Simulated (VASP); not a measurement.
# Band structure of Sn

Sn in the tetragonal space group I4₁/amd; a = 5.797 Å and c = 3.236 Å. The bands below were taken from a PBE calculation by VASP (8 × 8 × 8 k-points). Zero is the Fermi level.

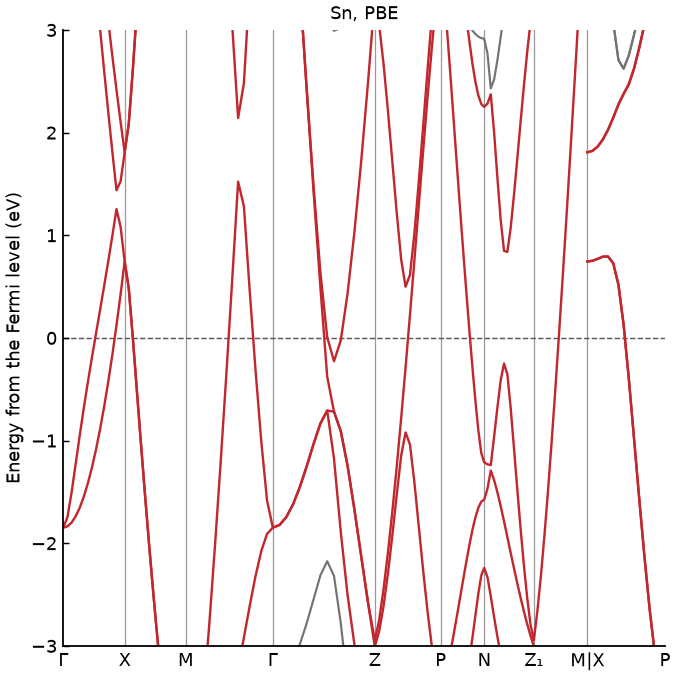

There is no gap: four bands pass through the Fermi level on the path. The lowest of them runs from −4.74 eV at M to 0.79 eV between X and P (about 27 % of the way from X). Another, higher up, runs from −4.74 eV at M to 1.52 eV between Γ and M (about 40 % of the way from Γ). Spin–orbit coupling is left out; with Sn in the crystal it would split and shift some of these bands, gaps included.

Measured cost: 30 s on 2 MPI ranks of Intel Xeon 6975P-C (Granite Rapids), shared host (VASP, SCF and bands, PBE+D3(BJ), Sn, 2 atoms, k-mesh 8×8×8, cutoff 400 eV).
